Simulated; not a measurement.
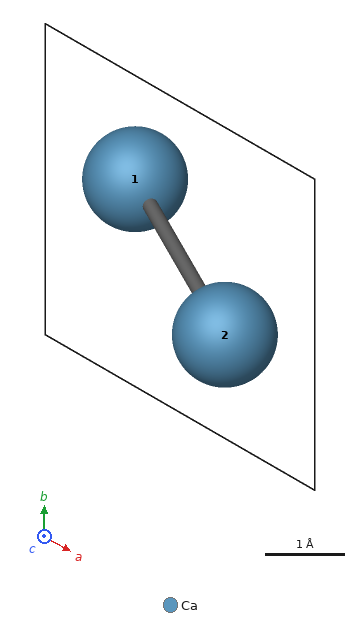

**Figure 1.** The input geometry (ball-and-stick view of the cell of the calculation, along the c axis; atoms are numbered from 1 in the order of the input). Near neighbours in the crystal (not all of them lie inside the picture): Ca has 12 Ca at 3.98 to 3.99 Å.

**Single-point calculation, with input and output: Ca**

- system: Ca (P6₃/mmc, 2 atoms in the cell)
- method: DFT PBEsol, scalar-relativistic, plane waves, PAW, no spin polarisation

The structure derives from an entry of the Crystallography Open Database. Figures and captions count atoms from 1; the log counts them from 0 in places.

The input
```yaml
crystal:
  lattice:
    - [3.98, 0.0, 0.0]
    - [-1.99, 3.4467811071, 0.0]
    - [0.0, 0.0, 6.52]
  atoms:
    - { symbol: Ca, position: [0.3333333333, 0.6666666667, 0.25] }
    - { symbol: Ca, position: [0.6666666667, 0.3333333333, 0.75] }
basis:
  ecutwfc: 420
kpoints:
  mp_grid: { grid: [6, 6, 4] }
hamiltonian:
  xc: pbesol
scf:
  occupations: { method: gaussian, width: 0.1 }
output:
  forces: true
  stress: true
  eigenvalues: true
```

Run on 1 thread of Arm Neoverse N1, 16 GiB of memory available, shared host.

Launch command:
```bash
dft run input.yaml --threads 1 --pin off --max-ram 2560MiB --backend cpu --events-out ev --progress --plain --runs-dir out
```

The program's output
```
Engine: dft, aarch64-unknown-linux-gnu
Pseudopotentials: kind: paw
Pseudopotential: Ca, paw, valence charge 10, recommended cutoff 420 eV (normal), Ca.paw
Functional definition: PBEsol
  exchange = pbesol_x
  correlation = pbesol_c
Crystal: 2 atoms, lattice volume = 89.443 Å³
Basis set: ecut = 420 eV, 1761 PW (Γ), exchange–correlation on 54×54×90 points (8 copies of the dense FFT grid, shifted against one another)
Bands: 14, of which v1, the nominal top of the filled ones, is band 10 counted from 1 (9 counted from 0)
Symmetry: 24 space group operations
Space group: P63/mmc (ITA 194), of the structure as read, at distance tolerance 4.5e-5 Å
k-points: 21 of 144
Non-local potential: Ca, projectors of the file, l = 0: 3, l = 1: 2, l = 2: 2
PAW form: soft (Blöchl's): semilocal exchange-correlation on the pseudo side does not see the compensation charge
PAW frozen core: Ca, regenerated for the run's functional, and the local potential with it (the file was generated under x = pbe(κ = 0.804, μ = 0.2195149727645171), c = pbe(β = 0.06672455060314922))
PAW one-centre angular grid: Ca, 110 points (default); XC on 64 Gauss nodes
Initial density: superposition of atomic densities (neutral atoms: chi_scale 0, normalization atom), corrected by the library's trained network
Initial wavefunctions: pseudopotential atomic-orbital guess
Functional: x = pbesol(κ = 0.804, μ = 0.12345679012345678), c = pbesol(β = 0.046)
SCF iter   1: F=—  HF=-3587.403683 eV  |F-HF|=—  |Δ(HF+E_count)|=         —  Δρ=2.14e-3  dr2=5.02e-3  ethr=1.77e-3  ⟨swp⟩=7.1  Hψ=1903  notcnv=0
preconditioner: auto → Kerker (q_TF=auto, 2.126 Å⁻¹)  [metal: Δε(μ)=0.044 eV  Ē_g=2.456 eV  σ=0.100 eV  W_gap=0.24  n_scr=22 (ndim 8)  ℏωp=7.9 eV  f_vac=0.000  D(μ)=3.36/eV (n_scr^D=22)]
SCF iter   2: F=—  HF=-3587.403141 eV  |F-HF|=—  |Δ(HF+E_count)|=   5.43e-4  Δρ=1.10e-3  dr2=1.62e-3  ethr=2.51e-5  ⟨swp⟩=2.1  Hψ=610  notcnv=0
SCF iter   3: F=—  HF=-3587.402756 eV  |F-HF|=—  |Δ(HF+E_count)|=   3.85e-4  Δρ=2.91e-4  dr2=1.79e-4  ethr=8.12e-6  ⟨swp⟩=2.6  Hψ=469  notcnv=0
SCF iter   4: F=—  HF=-3587.402714 eV  |F-HF|=—  |Δ(HF+E_count)|=   4.21e-5  Δρ=5.84e-5  dr2=2.24e-6  ethr=8.93e-7  ⟨swp⟩=2.0  Hψ=332  notcnv=0
SCF iter   5: F=—  HF=-3587.402711 eV  |F-HF|=—  |Δ(HF+E_count)|=   3.01e-6  Δρ=1.17e-5  dr2=1.81e-7  ethr=1.12e-8  ⟨swp⟩=2.2  Hψ=490  notcnv=0
SCF iter   6: F=-3587.402711 eV  HF=-3587.402711 eV  |F-HF|=8.86e-10  |Δ(HF+E_count)|=  9.65e-10  Δρ=2.47e-6  dr2=9.57e-9  ethr=5.00e-10  ⟨swp⟩=5.0  Hψ=1211  notcnv=0
SCF 1 converged in 6 iterations: F = -3587.402711 eV  dr2 = 9.57e-9
  greatest PAW one-centre occupation: 0.996 electrons in one spin orbital (limit 2), on the Ca atom at site 1 (counted from 0), in its partial waves of l = 0
```

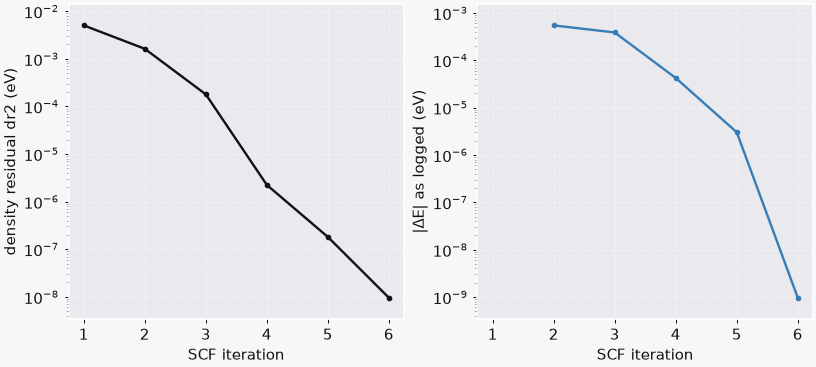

**Figure 2.** Convergence of the self-consistent field: density residual dr2 and size of the energy change against the SCF iteration. The residual falls at every step.

```
SCF converged after 6 iterations
Free energy (F): -3587.402711 eV
Harris-Foulkes:  -3587.402711 eV  (|F-HF|=8.86e-10)
Internal energy: -3587.385962 eV  (E = F + TS)
E sigma→0 (E₀):  -3587.394336 eV
Entropy (-TS):   -0.016749 eV (-8.375 meV/atom)
Fermi energy:    4.515270 eV
--- Per-component energies (eV) ---
  E_band       = -359.614662
  E_kinetic    = 549.253376
  E_local      = -1733.435784  (includes V_loc(G=0)·N_el)
  E_nonlocal   = 129.195314
  E_hartree    = 580.167143
  E_xc         = -267.792508
  E_vxc        = -335.452956  (∫ρ·V_xc dr)
  E_paw        = -1673.347969  (= ΣΔE_a)
  E_vpaw       = -129.510946  (= ΣTr[D̂ρ^β])
  E_aug_tail   = -0.000012  (compensation charges beyond the density's cutoff)
  E_ewald      = -1171.663111
  E_core_change = 0.237589  (= ΣΔE_core)
  E_smearing   = -0.016749  (= −TS)
  E_closure    = -0.000000  (closes the sum)
  Σ components = -3587.402711   (vs F -3587.402711, Δ=0.00e0)
--- Forces (eV/Å), atoms counted from 1 ---
  atom   1  Ca     0.00000000    -0.00000000     0.00000000
  atom   2  Ca     0.00000000     0.00000000     0.00000000
  max |Σ_I F_I| component: 3.47e-18 eV/Å
--- Stress (GPa, compression-positive) ---
       -1.549179      -0.000000       0.000000
       -0.000000      -1.549179       0.000000
        0.000000       0.000000      -1.233376
  P = ⅓ Tr σ = -1.4439 GPa (-14.439 kbar)
--- Band table (eV; the first three rows and the last of 21) ---
  k-point 0: bands = ["-37.4864", "-37.4761", "-18.5918", "-18.5055", "-18.5055", "-18.4898", "-18.4898", "-18.4798", "0.5563", "3.4908", "4.2778", "6.7142", "6.7292", "6.7292"]
  k-point 1: bands = ["-37.4849", "-37.4776", "-18.5756", "-18.5032", "-18.5032", "-18.4964", "-18.4921", "-18.4921", "0.8081", "2.5864", "5.0460", "6.4803", "6.6810", "6.6810"]
  k-point 2: bands = ["-37.4812", "-37.4812", "-18.5363", "-18.5363", "-18.4976", "-18.4976", "-18.4976", "-18.4976", "1.5267", "1.5267", "5.8739", "5.8739", "6.7193", "6.7193"]
  k-point 20: bands = ["-37.4733", "-37.4733", "-18.5771", "-18.5771", "-18.5581", "-18.5581", "-18.5044", "-18.5044", "4.6717", "4.6717", "4.8624", "4.8624", "4.9858", "4.9858"]
```

Key numbers

```tsv
quantity	value
outcome	converged
space group (tolerance 0.01 Å)	P6₃/mmc (194)
electrons treated	20
free energy	−3587.4027 eV
Fermi energy	4.515 eV
gap on the k-point mesh	none (metallic)
pressure	−1.44 GPa
largest force (length of the vector)	under 0.001 eV/Å
wall time	2.3 s
peak memory	0.31 GiB
```
